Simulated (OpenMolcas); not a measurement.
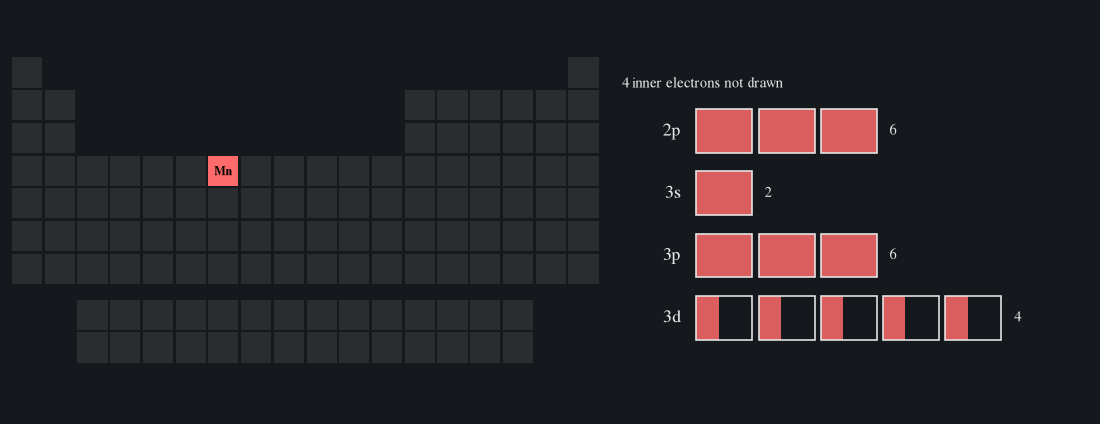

Left, the place of manganese in the periodic table; right, the outer shells of the leading configuration of the lowest level: a box for each of the 2l + 1 orbitals, shaded by the share of the shell that is filled, with the electron count at the right.

Run report: Mn³⁺, multiconfigurational calculation (part 1 of 2)

- system: Mn³⁺, among 6 point charges of −2 e at 2 Å, octahedron (Oh), whose field is part of the energies.
- method: state-averaged CASSCF, active space 4 electrons in the shell 3d, basis ANO-RCC-VDZP, DKH2 scalar Hamiltonian, spin-orbit coupling by RASSI with atomic mean-field integrals (OpenMolcas)

Input:
```
&GATEWAY
Coord
1

Mn 0.0 0.0 0.0
Basis=ANO-RCC-VDZP
Group=XYZ
NoMove
AngMom=0.0 0.0 0.0
AMFI
XField
3 Angstrom 0
2.000000 0.000000 0.000000 -2.000000
0.000000 2.000000 0.000000 -2.000000
0.000000 0.000000 2.000000 -2.000000
&SEWARD
&RASSCF
FileOrb=start.orb
Symmetry=1
Spin=5
nActEl=4 0 0
Inactive=3 6
Ras2=5 0
CIRoot=5 5 1
SDav=5
CIMx=300
Iter=120 100
PrWF=0.3
OrbListing=Nothing
MaxOrb=0
>>> COPY $Project.JobIph JOB001
&RASSCF
FileOrb=start.orb
Symmetry=1
Spin=3
nActEl=4 0 0
Inactive=3 6
Ras2=5 0
CIRoot=45 45 1
SDav=45
CIMx=300
Iter=120 100
PrWF=0.3
OrbListing=Nothing
MaxOrb=0
>>> COPY $Project.JobIph JOB002
&RASSCF
FileOrb=start.orb
Symmetry=1
Spin=1
nActEl=4 0 0
Inactive=3 6
Ras2=5 0
CIRoot=50 50 1
SDav=50
CIMx=300
Iter=120 100
PrWF=0.3
OrbListing=Nothing
MaxOrb=0
>>> COPY $Project.JobIph JOB003
&RASSI
NrOfJobIphs=3 5 45 50
1 2 3 4 5
1 2 3 4 5 6 7 8 9 10 11 12 13 14 15 16 17 18 19 20 21 22 23 24 25 26 27
28 29 30 31 32 33 34 35 36 37 38 39 40 41 42 43 44 45
1 2 3 4 5 6 7 8 9 10 11 12 13 14 15 16 17 18 19 20 21 22 23 24 25 26 27
28 29 30 31 32 33 34 35 36 37 38 39 40 41 42 43 44 45 46 47 48 49 50
IphNames
JOB001
JOB002
JOB003
EJob
SpinOrbit
DIPRint=1.0
SOCoupling=1000.0
Subsets=2
Property=9
'ANGMOM' 1 'ANGMOM' 2 'ANGMOM' 3 'MLTPL  1' 1 'MLTPL  1' 2 'MLTPL  1' 3
'AMFI' 1 'AMFI' 2 'AMFI' 3
SOProperty=3
'ANGMOM' 1 'ANGMOM' 2 'ANGMOM' 3
```

The file start.orb holds starting orbitals from an earlier step. A driver script formed the levels outside the program, from RASSI's spin-orbit matrix and the active-space energies, averaged over the components of each term or state.

Run as:
```bash
OMP_NUM_THREADS=1 MOLCAS_MEM=1689 MOLCAS_PROJECT=a pymolcas a.inp > a.log  # once for each step of the input, in one work folder
```

Log (extracts):
```
--- SEWARD ---
Basis set label: MN.ANO-RCC...5S4P2D1F.

      Electronic valence basis set:
      ------------------
      Associated Effective Charge  25.000000 au
      Associated Actual Charge     25.000000 au
      Nuclear Model: Point charge

      Shell  nPrim  nBasis  Cartesian Spherical Contaminant
         s      21       5        X
         p      15       4        X
         d      10       2                 X
         f       6       1                 X
                  Relativistic Douglas-Kroll-Hess integrals:
                    - DKH order of Hamiltonian: 2
                    - DKH order of Properties : 0
                  Atomic mean-field integrals
--- RASSCF ---
Wave function specifications:
      -----------------------------

      Number of closed shell electrons          18
      Number of electrons in active shells       4
      Max number of holes in RAS1 space          0
      Max nr of electrons in RAS3 space          0
      Number of inactive orbitals                9
      Number of active orbitals                  5
      Number of secondary orbitals              20
      Spin quantum number                      2.0
      State symmetry                             1
Orbital specifications:
      -----------------------

      Symmetry species                           1   2
                                                ag  au
      Frozen orbitals                            0   0
      Inactive orbitals                          3   6
      Active orbitals                            5   0
      RAS1 orbitals                              0   0
      RAS2 orbitals                              5   0
      RAS3 orbitals                              0   0
      Secondary orbitals                         7  13
      Deleted orbitals                           0   0
      Number of basis functions                 15  19
      Number of CSFs                             5
      Number of root(s) required                 5
      Iter CI   SX   CI       RASSCF       Energy    max ROT     max BLB   max BLB  Level Ln srch  Step   QN
          iter iter root      energy       change     param      element    value   shift minimum  type update
 Nr of preliminary CI iterations:   1
      Total energies have been shifted. Add                -1000.00 au
        1   1    5    0  -164.75288080    0.00E+00  -1.75E-01*   5  11 2 -3.32E-01*  0.12   0.00    SX    NO
        2   1    5    0  -164.91006619   -1.57E-01* -4.67E-02    6  12 2  2.13E-01*  0.38   0.00    SX    NO
        3   1    5    0  -164.92814222   -1.81E-02* -1.90E-02    6  12 2 -5.02E-02*  0.28   0.00    SX    NO
        4   1    5    0  -164.93004730   -1.91E-03*  7.00E-03    6  12 2  2.42E-02*  0.32   0.00    SX    NO
        5   1    5    0  -164.93034513   -2.98E-04* -1.99E-03    6  12 2 -8.44E-03*  0.30   0.73    QN   YES
        6   1    3    0  -164.93039534   -5.02E-05* -4.31E-05    4  10 2  6.18E-05   0.31   1.01    QN   YES
        7   1    3    0  -164.93039535   -1.33E-08*  8.22E-06    6  12 2  2.27E-05   0.31   1.23    QN   YES
        8   1    2    0  -164.93039535   -5.76E-10   2.34E-07    4   7 2 -7.45E-07   0.31   1.01    QN   YES
      Convergence after  8 iterations
        9   1    2    0  -164.93039535    4.55E-13   2.34E-07    5   8 2 -8.70E-08   0.31   1.01    QN   YES
      Natural orbitals and occupation numbers for root  1
      sym 1:   1.000000   1.000000  -0.000000   1.000000   1.000000
      Natural orbitals and occupation numbers for root  2
      sym 1:   1.000000   1.000000   1.000000   1.000000   0.000000
      Natural orbitals and occupation numbers for root  3
      sym 1:   1.000000   1.000000   0.000000   1.000000   1.000000
::    RASSCF root number  1 Total energy:  -1164.94012646
::    RASSCF root number  2 Total energy:  -1164.94012646
::    RASSCF root number  3 Total energy:  -1164.92390795
::    RASSCF root number  4 Total energy:  -1164.92390795
::    RASSCF root number  5 Total energy:  -1164.92390795
--- RASSCF ---
Wave function specifications:
      -----------------------------

      Number of closed shell electrons          18
      Number of electrons in active shells       4
      Max number of holes in RAS1 space          0
      Max nr of electrons in RAS3 space          0
      Number of inactive orbitals                9
      Number of active orbitals                  5
      Number of secondary orbitals              20
      Spin quantum number                      1.0
      State symmetry                             1
Orbital specifications:
      -----------------------

      Symmetry species                           1   2
                                                ag  au
      Frozen orbitals                            0   0
      Inactive orbitals                          3   6
      Active orbitals                            5   0
      RAS1 orbitals                              0   0
      RAS2 orbitals                              5   0
      RAS3 orbitals                              0   0
      Secondary orbitals                         7  13
      Deleted orbitals                           0   0
      Number of basis functions                 15  19
      Number of CSFs                            45
      Number of root(s) required                45
      Iter CI   SX   CI       RASSCF       Energy    max ROT     max BLB   max BLB  Level Ln srch  Step   QN
          iter iter root      energy       change     param      element    value   shift minimum  type update
 Nr of preliminary CI iterations:   1
      Total energies have been shifted. Add                -1000.00 au
        1   1    4    0  -164.76641000    0.00E+00  -1.57E-02    4  11 1 -1.79E-02*  0.30   0.00    SX    NO
        2   1    5    0  -164.76755991   -1.15E-03* -2.36E-03    6  10 2 -1.77E-02*  0.28   0.00    SX    NO
        3   1    4    0  -164.76766574   -1.06E-04* -1.82E-03    6  10 2  3.38E-03*  0.29   0.00    SX    NO
        4   1    4    0  -164.76767943   -1.37E-05*  5.30E-04    6  10 2 -2.13E-03*  0.29   0.00    SX    NO
        5   1    4    0  -164.76768145   -2.02E-06*  1.84E-04    6  10 2  6.89E-04*  0.29   0.72    QN   YES
        6   1    3    0  -164.76768183   -3.77E-07*  8.49E-06    6  10 2 -2.04E-05   0.29   1.01    QN   YES
        7   1    3    0  -164.76768183   -7.56E-10   1.92E-06    6  10 2 -5.47E-06   0.29   1.26    QN   YES
      Convergence after  7 iterations
        8   1    3    0  -164.76768183   -3.57E-11   1.92E-06    6   7 2  4.88E-08   0.29   1.26    QN   YES
      Natural orbitals and occupation numbers for root  1
      sym 1:   0.999154   0.087093   1.667557   0.998383   0.247814
      Natural orbitals and occupation numbers for root  2
      sym 1:   1.671731   0.994534   0.089785   1.001848   0.242102
      Natural orbitals and occupation numbers for root  3
      sym 1:   1.671508   0.994609   0.242422   0.089629   1.001833
::    RASSCF root number  1 Total energy:  -1164.84140510
::    RASSCF root number  2 Total energy:  -1164.84140510
::    RASSCF root number  3 Total energy:  -1164.84140510
::    RASSCF root number  4 Total energy:  -1164.83187645
::    RASSCF root number  5 Total energy:  -1164.83187645
::    RASSCF root number  6 Total energy:  -1164.82638647
::    RASSCF root number  7 Total energy:  -1164.82638647
::    RASSCF root number  8 Total energy:  -1164.82638647
::    RASSCF root number  9 Total energy:  -1164.82549373
::    RASSCF root number 10 Total energy:  -1164.82549373
::    RASSCF root number 11 Total energy:  -1164.82549373
::    RASSCF root number 12 Total energy:  -1164.81634255
::    RASSCF root number 13 Total energy:  -1164.81224135
::    RASSCF root number 14 Total energy:  -1164.81224135
::    RASSCF root number 15 Total energy:  -1164.81224135
::    RASSCF root number 16 Total energy:  -1164.80752720
::    RASSCF root number 17 Total energy:  -1164.80703507
::    RASSCF root number 18 Total energy:  -1164.80703507
::    RASSCF root number 19 Total energy:  -1164.80703507
::    RASSCF root number 20 Total energy:  -1164.79850194
::    RASSCF root number 21 Total energy:  -1164.79850194
::    RASSCF root number 22 Total energy:  -1164.79649046
::    RASSCF root number 23 Total energy:  -1164.79649046
::    RASSCF root number 24 Total energy:  -1164.79649046
::    RASSCF root number 25 Total energy:  -1164.79079779
::    RASSCF root number 26 Total energy:  -1164.79079779
::    RASSCF root number 27 Total energy:  -1164.79079779
::    RASSCF root number 28 Total energy:  -1164.78407746
::    RASSCF root number 29 Total energy:  -1164.78407746
::    RASSCF root number 30 Total energy:  -1164.78407746
--- RASSCF ---
Wave function specifications:
      -----------------------------

      Number of closed shell electrons          18
      Number of electrons in active shells       4
      Max number of holes in RAS1 space          0
      Max nr of electrons in RAS3 space          0
      Number of inactive orbitals                9
      Number of active orbitals                  5
      Number of secondary orbitals              20
      Spin quantum number                      0.0
      State symmetry                             1
Orbital specifications:
      -----------------------

      Symmetry species                           1   2
                                                ag  au
      Frozen orbitals                            0   0
      Inactive orbitals                          3   6
      Active orbitals                            5   0
      RAS1 orbitals                              0   0
      RAS2 orbitals                              5   0
      RAS3 orbitals                              0   0
      Secondary orbitals                         7  13
      Deleted orbitals                           0   0
      Number of basis functions                 15  19
      Number of CSFs                            50
      Number of root(s) required                50
      Iter CI   SX   CI       RASSCF       Energy    max ROT     max BLB   max BLB  Level Ln srch  Step   QN
          iter iter root      energy       change     param      element    value   shift minimum  type update
 Nr of preliminary CI iterations:   1
      Total energies have been shifted. Add                -1000.00 au
        1   1    3    0  -164.68696279    0.00E+00   7.85E-03    4  11 1 -8.93E-03*  0.28   0.00    SX    NO
        2   1    5    0  -164.68725026   -2.87E-04* -1.32E-03    6  10 2 -9.06E-03*  0.27   0.00    SX    NO
        3   1    4    0  -164.68727808   -2.78E-05* -9.59E-04    6  10 2  1.86E-03*  0.28   0.00    SX    NO
        4   1    4    0  -164.68728189   -3.81E-06*  3.00E-04    6  10 2 -1.15E-03*  0.27   0.00    SX    NO
        5   1    4    0  -164.68728248   -5.96E-07* -1.02E-04    6  10 2  3.90E-04*  0.28   0.71    QN   YES
        6   1    3    0  -164.68728260   -1.18E-07*  3.81E-06    6  10 2 -1.03E-05   0.27   1.01    QN   YES
        7   1    2    0  -164.68728260   -1.76E-10  -8.53E-07    6  10 2 -2.65E-06   0.27   1.25    QN   YES
      Convergence after  7 iterations
        8   1    2    0  -164.68728260   -9.09E-12  -8.53E-07    6  10 2  9.56E-08   0.27   1.25    QN   YES
      Natural orbitals and occupation numbers for root  1
      sym 1:   1.666323   0.118530   1.040451   0.943882   0.230815
      Natural orbitals and occupation numbers for root  2
      sym 1:   1.216972   0.783408   1.708118   0.168623   0.122878
      Natural orbitals and occupation numbers for root  3
      sym 1:   0.896879   0.117848   1.727831   1.081345   0.176097
::    RASSCF root number  1 Total energy:  -1164.78870916
::    RASSCF root number  2 Total energy:  -1164.78870916
::    RASSCF root number  3 Total energy:  -1164.78870916
::    RASSCF root number  4 Total energy:  -1164.78791817
::    RASSCF root number  5 Total energy:  -1164.78791817
::    RASSCF root number  6 Total energy:  -1164.77897005
::    RASSCF root number  7 Total energy:  -1164.77630792
::    RASSCF root number  8 Total energy:  -1164.77630792
::    RASSCF root number  9 Total energy:  -1164.77630792
::    RASSCF root number 10 Total energy:  -1164.77564424
::    RASSCF root number 11 Total energy:  -1164.77290577
::    RASSCF root number 12 Total energy:  -1164.77290577
::    RASSCF root number 13 Total energy:  -1164.77290577
::    RASSCF root number 14 Total energy:  -1164.76243767
::    RASSCF root number 15 Total energy:  -1164.76243767
::    RASSCF root number 16 Total energy:  -1164.76243767
::    RASSCF root number 17 Total energy:  -1164.75820484
::    RASSCF root number 18 Total energy:  -1164.75820484
::    RASSCF root number 19 Total energy:  -1164.74559418
::    RASSCF root number 20 Total energy:  -1164.74392864
::    RASSCF root number 21 Total energy:  -1164.74392864
::    RASSCF root number 22 Total energy:  -1164.74392864
::    RASSCF root number 23 Total energy:  -1164.73308216
::    RASSCF root number 24 Total energy:  -1164.73308216
::    RASSCF root number 25 Total energy:  -1164.71971688
::    RASSCF root number 26 Total energy:  -1164.71349249
::    RASSCF root number 27 Total energy:  -1164.71349249
::    RASSCF root number 28 Total energy:  -1164.71349249
::    RASSCF root number 29 Total energy:  -1164.68989168
::    RASSCF root number 30 Total energy:  -1164.68989168
```

(Continued in part 2.) Outcome of the run: converged.

Time and hardware: the OpenMolcas run behind this took 23 s of wall time on one thread (processor not recorded).
